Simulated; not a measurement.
**Electron–phonon scattering in SrBi3 (Pm-3m)**

Wanted: the electron–phonon coupling λ, α²F(ω) and the phonon-limited resistivity of SrBi3 (Pm-3m), on meshes from cheap to dear.

Calculated with an electronic-structure code; DFT PBEsol, scalar-relativistic, plane waves, PAW.

Experimental background.

“Spin-orbit coupling enhanced superconductivity in Bi-rich compounds ABi3 (A=Sr and Ba)” (2015, arxiv:1510.05719) reports for SrBi3, by heat capacity (single crystal grown from Bi self-flux): Sommerfeld coefficient γ (electronic specific heat coefficient from fit of Cp/T) 10.249 mJ/(mol K²).

Report form: the programs' logs are mostly left out.

## Step 1: The structure

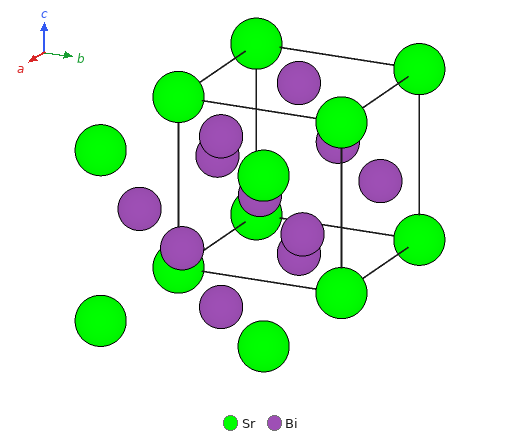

The cell as given, from a free direction (strontium green, bismuth purple). 2×1×1 cells are drawn. Some periodic images of atoms are drawn too.

## Step 2: Relaxation

Lattice constant and positions set the bands and the force constants, so the cell is relaxed first.

The input, input.yaml:

```yaml
crystal:
  lattice:
    - [5.05221907, 0.0, 0.0]
    - [0.0, 5.05221907, 0.0]
    - [0.0, 0.0, 5.05221907]
  atoms:
    - { symbol: Sr, position: [0.0, 0.0, 0.0] }
    - { symbol: Bi, position: [0.5, 0.5, 0.0] }
    - { symbol: Bi, position: [0.5, 0.0, 0.5] }
    - { symbol: Bi, position: [0.0, 0.5, 0.5] }
kpoints:
  mp_grid: { grid: [6, 6, 6] }
hamiltonian:
  xc: pbesol
scf:
  occupations: { method: gaussian, width: 0.1 }
output:
  forces: true
  stress: true
  eigenvalues: true
relax:
  adjacent_minimum: "off"
  f_tol: 0.005
  max_steps: 80
  cell: { stress_tol: 0.05 }
```

Started as:

```console
> dft run input.yaml --threads 8 --pin off --max-ram 16384MiB --backend cpu --events-out ev --progress --plain --runs-dir out
```

Elapsed: 2.6 s, on 8 threads of Arm Neoverse V2, shared host; peak memory 0.58 GiB; 18 s of CPU time.

Relaxation path:

```csv
step,energy less that of the first step (eV),largest force component (eV/Å),pressure (GPa),volume (Å³)
1,0.0000,0.0000,-1.79,128.96
2,-0.0303,0.0000,0.37,122.77
3,-0.0312,0.0000,-0.03,123.78
4*,-0.0305,0.0000,-0.02,123.78
```

Relaxation steps marked * repeat the geometry before them on a plane-wave basis chosen anew for their cell, so energy and pressure can jump there.

The run keeps the 48 symmetry operations that it works with, so distortions that break them were not tested.

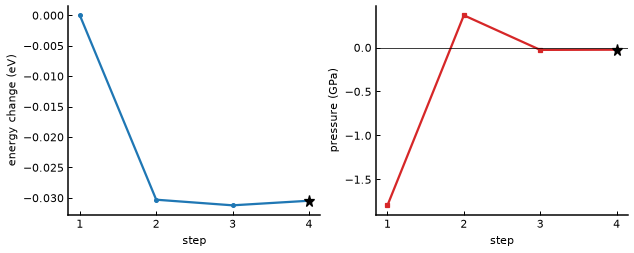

Energy and pressure along the relaxation. Stars mark steps on a basis chosen anew.

```csv
"conventional cell, symmetrised",before,after,change
a (Å),5.052,4.984,-1.4 %
b (Å),5.052,4.984,-1.4 %
c (Å),5.052,4.984,-1.4 %
volume (Å³/atom),32.24,30.94,-4.0 %
```

The relaxed structure:

```xyz
4
Lattice="4.9836 0.0000 0.0000 0.0000 4.9836 0.0000 0.0000 0.0000 4.9836" Properties=species:S:1:pos:R:3 pbc="T T T"
Sr    0.0000    0.0000    0.0000
Bi    2.4918    2.4918    0.0000
Bi    2.4918    0.0000    2.4918
Bi    0.0000    2.4918    2.4918
```

Numbers from this step:

```yaml
pressure: -0.02477 GPa
volume_per_atom: 30.94 Å³
metallic_on_mesh: yes
gap_on_the_k_mesh: 0 eV
```

The largest force is now zero by symmetry and the largest stress component 0.025 GPa, small enough for phonons.

## Step 3: Phonons by linear response: q 2×2×2, k 4×4×4

Couplings are defined for a stable lattice alone, so phonons come first.

The input, input.yaml:

```yaml
crystal:
  lattice:
    - [4.9836177646, 0.0, 0.0]
    - [0.0, 4.9836177646, 0.0]
    - [0.0, 0.0, 4.9836177646]
  atoms:
    - { symbol: Sr, position: [0.0, 0.0, 0.0] }
    - { symbol: Bi, position: [0.5, 0.5, 0.0] }
    - { symbol: Bi, position: [0.5, 0.0, 0.5] }
    - { symbol: Bi, position: [0.0, 0.5, 0.5] }
kpoints:
  mp_grid: { grid: [4, 4, 4] }
hamiltonian:
  xc: pbesol
scf:
  occupations: { method: methfessel_paxton, width: 0.2 }
output:
  eigenvalues: true
phonons:
  method: dfpt
  qmesh: [2, 2, 2]
  temperatures: { t_max: 1000, t_step: 50 }
  qpath:
    path:
      - [[0.0, 0.0, 0.0], [0.0, 0.5, 0.0], [0.5, 0.5, 0.0], [0.0, 0.0, 0.0], [0.5, 0.5, 0.5], [0.0, 0.5, 0.0]]
      - [[0.5, 0.5, 0.5], [0.5, 0.5, 0.0]]
    npoints: 10
```

Run time: 32 s. Hardware: 8 threads; peak memory 0.9 GiB; 3.9 min of CPU time.

Numbers from this step:

| Item | Value |
| --- | --- |
| zero point energy | 0.05197 eV/cell |
| share of imaginary modes in the plain interpolation between solved wavevectors | 0 |
| highest frequency, solved or plainly interpolated | 118.5 cm⁻¹ |
| Debye temperature (second moment) | 140 K |

Solved on the 2×2×2 mesh alone; all other wavevectors are interpolated. The phonon branches at the labelled points (cm⁻¹):

```csv
point,branch 1,branch 2,branch 3,branch 4,branch 9,branch 10,branch 11,branch 12
Γ,0,0,0,63,69,118,118,118
X,40,40,52,53,78,91,112,112
M,22,47,47,56,82,89,118,118
Γ,0,0,0,63,69,118,118,118
R,31,31,42,42,89,117,117,117
X,40,40,52,53,78,91,112,112
jump to R,31,31,42,42,89,117,117,117
M,22,47,47,56,82,89,118,118
```

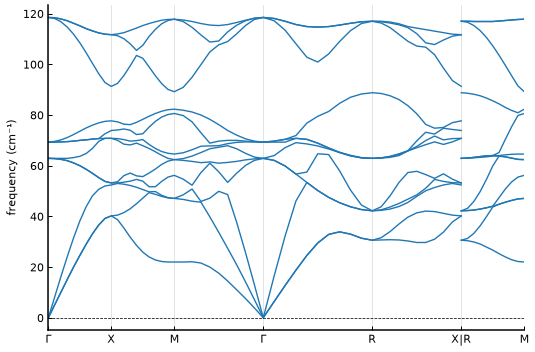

Phonon branches along the path.

Lowest modes at the softest wavevector of the mesh. Modes at q = (0.500, 0.500, 0.000), with each element's share of the kinetic energy:

```csv
mode,frequency (cm⁻¹),Sr %,Bi %
1,22.0,0,100
2,47.1,26,74
3,47.1,26,74
4,56.2,0,100
5,62.4,0,100
6,62.4,0,100
```

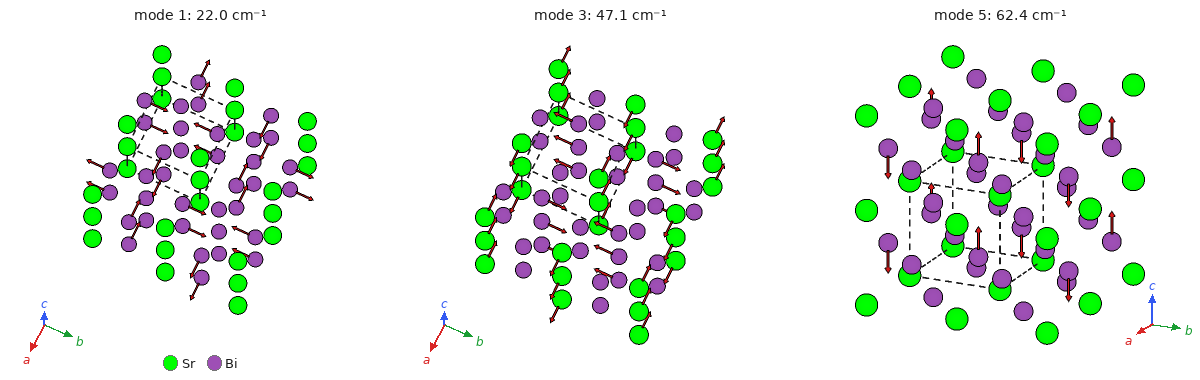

Displacement patterns of modes 1, 3 and 5 at q = (0.500, 0.500, 0.000); arrows are exaggerated. 2×2×2 cells are drawn. Some periodic images of atoms are drawn too.

Among the solved wavevectors the lowest mode, translations apart, is 22 cm⁻¹, so these are real on this k mesh.

## Step 4: Coupling and resistivity: q 2×2×2, k 4×4×4, scattering 8×8×8

A first run on coarse meshes.

input.yaml: that of step 3 with these lines changed.

```diff
@@ -27 +27,6 @@
     npoints: 10
+  electrical_resistivity:
+    mesh: [8, 8, 8]
+    temperatures: [20.0, 50.0, 80.0, 100.0, 150.0, 200.0, 273.0, 300.0, 400.0, 500.0, 600.0, 800.0]
+  superconductivity: { mesh: [8, 8, 8], eliashberg_equations: false }
+  electron_occupations: "off"
```

Run time: 52 s. Hardware: 8 threads; peak memory 1.6 GiB; 6 min of CPU time.

Numbers from this step:

| Property | Result |
| --- | --- |
| resistivity at 300 K | 21.09 μΩ cm |
| coupling constant λ | 0.7469 |
| density of states at the Fermi level | 0.9773 states/eV a spin and cell |
| log mean phonon energy ħω_log | 5.862 meV |
| transport coupling constant λ_tr | 0.7664, 0.7664, 0.7664 (xx, yy, zz) |
| Drude plasma energy | 6.496, 6.496, 6.496 eV (xx, yy, zz) |
| resistivity times mean free path | 12.45, 12.45, 12.45 × 10⁻¹⁶ Ω m² (xx, yy, zz) |
| second-moment phonon energy ħω₂ | 7.326 meV |

Some points of the scattering mesh along the symmetry lines, up to three branches each (those of largest λ), at most 39 rows; the frequencies are those of the scattering step, which can differ from the solved and plainly interpolated ones; single rows converge slowly. Mode couplings:

```csv
q1,q2,q3,branch,ħω (meV),λ_q,half width (meV)
0.125,0.5,0,1,4.17,0.0854,0.00455
0.125,0.5,0,2,5.23,0.122,0.0103
0.125,0.5,0,7,8.69,0.0804,0.0186
0.25,0.25,0,1,2.18,0.199,0.0029
0.25,0.25,0,3,6.19,0.0963,0.0113
0.25,0.25,0,9,9.44,0.0778,0.0213
0.375,0.375,0.375,1,4.17,0.155,0.00826
0.375,0.375,0.375,2,4.17,0.155,0.00826
0.375,0.375,0.375,3,5.53,0.0862,0.00808
0,0.5,0,1,4.98,0.126,0.00957
0,0.5,0,2,4.98,0.126,0.00957
0,0.5,0,3,6.5,0.0781,0.0101
0.5,0.5,0,1,2.72,0.866,0.0197
0.5,0.5,0,4,6.96,0.0805,0.012
0.5,0.5,0,9,10.2,0.0811,0.0259
```

By its own test the run is not converged in the mesh. λ = 0.747 and 21.1 μΩ cm at 300 K. The run's own test puts 24 % between its two finest meshes on the component of the resistivity at 300 K that moves most, so it is not converged.

(Part 1 of 2 ends here.)

[Logs are printed without paths, hosts, clocks, repeated set-up lines and the standing remarks that a program may print on its own settings, such as how far it seeks lower states.]

[Hosts, paths, dates, database ids (printed as entryN), source tags and the programs' standing remarks are cut or masked in the printed files.]
